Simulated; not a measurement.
# CdBr₂ monolayer: how its atoms lie

CdBr₂ monolayer; a = 4.061 Å in the plane. Cell and atoms were relaxed with PBE.

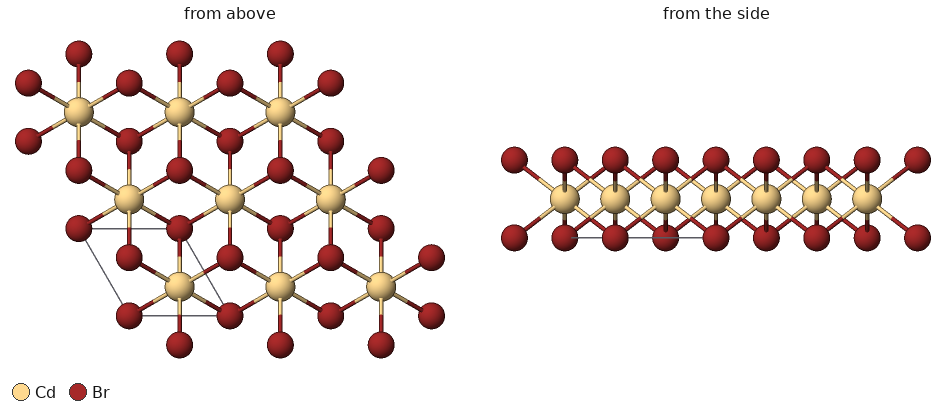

From bottom to top the planes hold Br, Cd, Br, and the layer measures 3.14 Å from the lowest to the highest nuclei. Each Cd has six Br neighbours, 2.82 Å away, at the corners of an octahedron. Seen from above, the upper and lower neighbours of Cd show at different places, turned by about 60°, which tells the octahedron from a prism.

Cost of the run (cell relaxation, PBE, CdBr2, 3 atoms, k-mesh 10×10×1, cutoff 420 eV): 8.7 s of wall time on 4 threads of Arm Neoverse V2, shared host.
